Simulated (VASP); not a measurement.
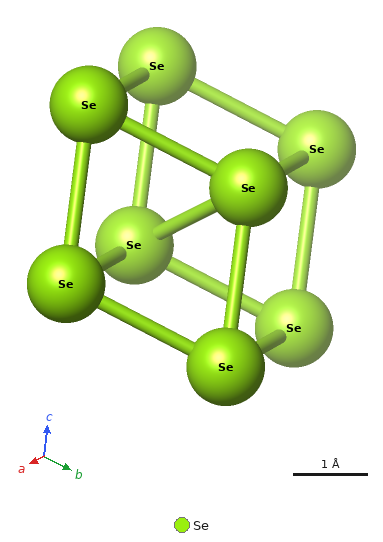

Fig. 1: The starting structure (ball-and-stick view of the cell of the calculation, seen slightly off an axis). An atom can appear more than once, as a periodic image. Near neighbours in the periodic cell (some may lie outside the picture): Se has 8 Se at 2.45 Å.

Geometry relaxation of Se (part 1 of 2)

Se (Im-3m, 1 atom in the cell), computed with Kohn-Sham DFT of a periodic cell, PBEsol, VASP PAW PBE potentials, recommended, no spin polarisation (VASP 6.6.1).

The structure derives from a Materials Project entry.

INCAR
```
SYSTEM = Se
PREC = Accurate
ENCUT = 600
EDIFF = 1E-6
ISMEAR = 1
SIGMA = 0.2
LREAL = .False.
LASPH = .True.
NELM = 100
ALGO = Fast
ISIF = 3
LWAVE = .False.
LCHARG = .False.
GGA = PS
IBRION = 2
NSW = 100
EDIFFG = -0.002
PSTRESS = 1480.0
```

KPOINTS
```
Automatic mesh
0
Gamma
  20 20 20
  0 0 0
```

POSCAR
```
Se
1.0
   -1.4143348641      1.4143348641      1.4143348641
    1.4143348641     -1.4143348641      1.4143348641
    1.4143348641      1.4143348641     -1.4143348641
Se
1
Direct
    0.0000000000      0.0000000000      0.0000000000
```

Hardware: 1 thread of AMD EPYC (Zen 5), 192 GiB of memory available, shared host.

Run as:
```bash
cat potpaw_PBE.64/Se/POTCAR > POTCAR
mpirun -np 1 vasp_std > vasp.out
```

OSZICAR
```
N       E                     dE             d eps       ncg     rms          rms(c)
DAV:   1     0.122687171401E+02    0.12269E+02   -0.38088E+03  3661   0.895E+02
DAV:   2    -0.101095090228E+01   -0.13280E+02   -0.12683E+02  5096   0.933E+01
DAV:   3    -0.111593205849E+01   -0.10498E+00   -0.10474E+00  4179   0.931E+00
DAV:   4    -0.111597109870E+01   -0.39040E-04   -0.39039E-04  5705   0.189E-01
DAV:   5    -0.111597110377E+01   -0.50709E-08   -0.39703E-08  4284   0.108E-03    0.105E+01
RMM:   6    -0.109703975516E+01    0.18931E-01   -0.18152E-03  3584   0.393E-01    0.632E+00
RMM:   7    -0.108699422324E+01    0.10046E-01   -0.36097E-03  3584   0.599E-01    0.603E-02
RMM:   8    -0.108695402446E+01    0.40199E-04   -0.11194E-04  3584   0.116E-01    0.205E-02
RMM:   9    -0.108695154539E+01    0.24791E-05   -0.56257E-06  3573   0.245E-02    0.629E-03
RMM:  10    -0.108695145274E+01    0.92648E-07   -0.15624E-07  2540   0.455E-03
   1 F= 0.93666964E+01 E0= 0.93667506E+01  d E =0.936670E+01
       N       E                     dE             d eps       ncg     rms          rms(c)
DAV:   1    -0.121135808066E+01   -0.12441E+00   -0.45962E-02  3892   0.152E+00    0.319E-01
RMM:   2    -0.121043210608E+01    0.92597E-03   -0.51454E-04  3584   0.244E-01    0.192E-01
RMM:   3    -0.121003738801E+01    0.39472E-03   -0.59269E-04  3584   0.199E-01    0.334E-02
RMM:   4    -0.121003928873E+01   -0.19007E-05   -0.11415E-05  3584   0.397E-02    0.119E-02
RMM:   5    -0.121003953604E+01   -0.24731E-06   -0.65650E-07  2528   0.869E-03
   2 F= 0.93687518E+01 E0= 0.93688821E+01  d E =0.205542E-02
       N       E                     dE             d eps       ncg     rms          rms(c)
DAV:   1    -0.110794995054E+01    0.10209E+00   -0.32685E-02  3850   0.130E+00    0.273E-01
RMM:   2    -0.110730362071E+01    0.64633E-03   -0.35895E-04  3584   0.204E-01    0.161E-01
RMM:   3    -0.110703255726E+01    0.27106E-03   -0.41657E-04  3584   0.167E-01    0.270E-02
RMM:   4    -0.110703407137E+01   -0.15141E-05   -0.79599E-06  3584   0.333E-02    0.972E-03
RMM:   5    -0.110703422439E+01   -0.15303E-06   -0.44091E-07  2452   0.711E-03
   3 F= 0.93666188E+01 E0= 0.93666835E+01  d E =-.775610E-04
```

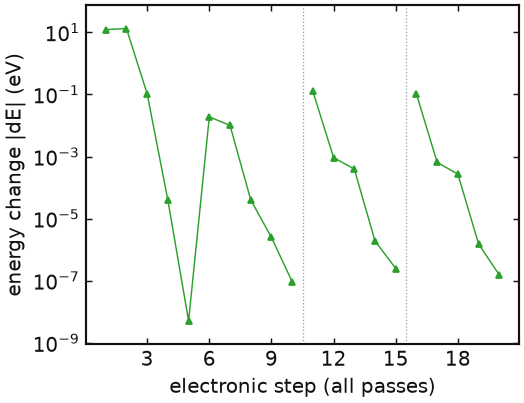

Fig. 2: Convergence of the self-consistent field: energy change |dE| against the electronic step. Each stretch between dotted lines is the SCF of one geometry step of a relaxation. The 3 ionic steps take 5 to 10 electronic steps each. The density is held fixed in the first few steps, and dE rises again when its update begins.

Parts of OUTCAR
```
SYSTEM = Se
   PREC = Accurate
   ENCUT = 600
   EDIFF = 1E-6
   ISMEAR = 1
   LREAL = .False.
   LASPH = .True.
   NELM = 100
   ISIF = 3
   GGA = PS
   IBRION = 2
   NSW = 100
   EDIFFG = -0.002
   PSTRESS = 1480.0

 ion  position               nearest neighbor table
   1  0.000  0.000  0.000-

  LATTYP: Found a body centered cubic cell.
 ALAT       =     2.8286697282

  Lattice vectors:

 A1 = (  -1.4143348641,   1.4143348641,   1.4143348641)
 A2 = (   1.4143348641,  -1.4143348641,   1.4143348641)
 A3 = (   1.4143348641,   1.4143348641,  -1.4143348641)

Analysis of symmetry for initial positions (statically):
=====================================================================
 Subroutine PRICEL returns:
 Original cell was already a primitive cell.

 Routine SETGRP: Setting up the symmetry group for a
 body centered cubic supercell.

 Subroutine GETGRP returns: Found 48 space group operations
 (whereof 48 operations were pure point group operations)
 out of a pool of 48 trial point group operations.

The static configuration has the point symmetry O_h .

Analysis of symmetry for dynamics (positions and initial velocities):
=====================================================================
 Subroutine PRICEL returns:
 Original cell was already a primitive cell.

 Routine SETGRP: Setting up the symmetry group for a
 body centered cubic supercell.

 Subroutine GETGRP returns: Found 48 space group operations
 (whereof 48 operations were pure point group operations)
 out of a pool of 48 trial point group operations.

The dynamic configuration has the point symmetry O_h .

 Subroutine INISYM returns: Found 48 space group operations
 (whereof 48 operations are pure point group operations),
 and found     1 'primitive' translations

----------------------------------------------------------------------------------------

                                     Primitive cell

  volume of cell :      11.3166

  direct lattice vectors                    reciprocal lattice vectors
    -1.414334864  1.414334864  1.414334864     0.000000000  0.353523068  0.353523068
     1.414334864 -1.414334864  1.414334864     0.353523068  0.000000000  0.353523068
     1.414334864  1.414334864 -1.414334864     0.353523068  0.353523068  0.000000000

  length of vectors
     2.449699844  2.449699844  2.449699844     0.499957117  0.499957117  0.499957117

  position of ions in fractional coordinates (direct lattice)
     0.000000000  0.000000000  0.000000000

  ion indices of the primitive-cell ions
   primitive index   ion index
                 1           1

----------------------------------------------------------------------------------------

 KPOINTS: Automatic mesh

Automatic generation of k-mesh.
 Grid dimensions read from file:
 generate k-points for:   20   20   20

 Generating k-lattice:

  Cartesian coordinates                     Fractional coordinates (reciprocal lattice)
     0.000000000  0.017676153  0.017676153     0.050000000  0.000000000  0.000000000
     0.017676153  0.000000000  0.017676153     0.000000000  0.050000000  0.000000000
     0.017676153  0.017676153  0.000000000     0.000000000  0.000000000  0.050000000

  Length of vectors
     0.024997856  0.024997856  0.024997856

  Shift w.r.t. Gamma in fractional coordinates (k-lattice)
     0.000000000  0.000000000  0.000000000

 Subroutine IBZKPT returns following result:
 ===========================================

 Found    256 irreducible k-points:

 Following reciprocal coordinates:
            Coordinates               Weight
  0.000000  0.000000  0.000000      1.000000
  0.050000  0.000000  0.000000     12.000000
  0.100000  0.000000  0.000000     12.000000
  0.150000  0.000000  0.000000     12.000000
  0.200000  0.000000  0.000000     12.000000
  0.250000  0.000000  0.000000     12.000000
  0.300000  0.000000  0.000000     12.000000
  0.350000  0.000000  0.000000     12.000000
  0.400000  0.000000  0.000000     12.000000
  0.450000  0.000000  0.000000     12.000000
  0.500000  0.000000  0.000000      6.000000
  0.050000  0.050000  0.000000     24.000000
  0.100000  0.050000  0.000000     48.000000
  0.150000  0.050000  0.000000     48.000000
  0.200000  0.050000 -0.000000     48.000000
  0.250000  0.050000 -0.000000     48.000000
  0.300000  0.050000  0.000000     48.000000
  0.350000  0.050000  0.000000     48.000000
  0.400000  0.050000  0.000000     48.000000
  0.450000  0.050000  0.000000     48.000000
  0.100000  0.100000  0.000000     24.000000
  0.150000  0.100000  0.000000     48.000000
  0.200000  0.100000 -0.000000     48.000000
  0.250000  0.100000  0.000000     48.000000
 [... further k-points ...]
   k-points           NKPTS =    256   k-points in BZ     NKDIM =    256   number of bands    NBANDS=      7
   number of dos      NEDOS =    301   number of ions     NIONS =      1
   total plane-waves  NPLWV =   8000
   dimension x,y,z NGX =    20 NGY =   20 NGZ =   20
   dimension x,y,z NGXF=    40 NGYF=   40 NGZF=   40
   ions per type =               1
   NGX,Y,Z   is equivalent  to a cutoff of  13.57, 13.57, 13.57 a.u.
   NGXF,Y,Z  is equivalent  to a cutoff of  27.15, 27.15, 27.15 a.u.
 SYSTEM =  Se
   PREC   = accura    normal or accurate (medium, high low for compatibility)
   ISTART =      0    job   : 0-new  1-cont  2-samecut
   ICHARG =      2    charge: 1-file 2-atom 10-const
   ISPIN  =      1    spin polarized calculation?
   LNONCOLLINEAR =      F non collinear calculations
   LSORBIT =      F    spin-orbit coupling
   LASPH  =      T    aspherical Exc in radial PAW
   ENCUT  =  600.0 eV  44.10 Ry    6.64 a.u.   4.89  4.89  4.89*2*pi/ulx,y,z
   NELM   =    100;   NELMIN=  2; NELMDL= -5     # of ELM steps
   EDIFF  = 0.1E-05   stopping-criterion for ELM
   LREAL  =      F    real-space projection
   EDIFFG = -.2E-02   stopping-criterion for IOM
   NSW    =    100    number of steps for IOM
   IBRION =      2    ionic relax: 0-MD 1-quasi-New 2-CG
   NFREE  =      1    steps in history (QN), initial steepest desc. (CG)
   ISIF   =      3    stress and relaxation
   ISYM   =      2    0-nonsym 1-usesym 2-fastsym
   POTIM  = 0.5000    time-step for ionic-motion
   TEBEG  =    0.0;   TEEND  =   0.0 temperature during run
   PSTRESS= 1480.0 pullay stress
   NELECT =       6.0000    total number of electrons
   NUPDOWN=      -1.0000    fix difference up-down
   EMIN   =  10.00;   EMAX   =-10.00  energy-range for DOS
   EFERMI =   0.00;   METHOD = LEGACY
   ISMEAR =     1;   SIGMA  =   0.20  broadening in eV -4-tet -1-fermi 0-gaus
   EFERMI_NEDOS =   21; number of points for ismear=-14 and -15
   IALGO  =     68    algorithm
   IMIX   =      4    mixing-type and parameters
     AMIX     =   0.40;   BMIX     =  1.00
     AMIX_MAG =   1.60;   BMIX_MAG =  1.00
  volume/ion in A,a.u.               =      11.32        76.37
  Fermi-wavevector in a.u.,A,eV,Ry     =   1.325012  2.503909 23.887145  1.755656
  Thomas-Fermi vector in A             =   2.454504
   LORBIT       =      0    0 simple, 1 ext, 2 COOP (PROOUT), +10 PAW based schemes
   GGA     = PS    functional components
   LHFCALC =     F    Hartree Fock is set to
   AEXX    =    0.0000 exact exchange contribution
   IVDW    =     0    specifies the selected vdW correction
   LEPSILON=     F    determine dielectric tensor
   LRPA    =     F    only Hartree local field effects (RPA)
 conjugate gradient relaxation of ions
 non-spin polarized calculation
 RMM-DIIS sequential band-by-band and
 Methfessel and Paxton  Order N= 1 SIGMA  =   0.20
  energy-cutoff  :      600.00
  volume of cell :       11.32
 maximum number of plane-waves:       394
   NGX =  9   NGY =  9   NGZ =  9

--------------------------------------- Ionic step        1  -------------------------------------------

 number of electron       6.0000001 magnetization

 Free energy of the ion-electron system (eV)
  ---------------------------------------------------
  ext. energy  EPLUGINS =         0.00000000
  ---------------------------------------------------
  free energy    TOTEN  =        -1.08695145 eV
```

The PBEsol cell relaxation behind this took 22 s of wall time on one MPI rank of AMD EPYC 9R45 (Zen 5). The machine was shared with other jobs, which can slow a run.
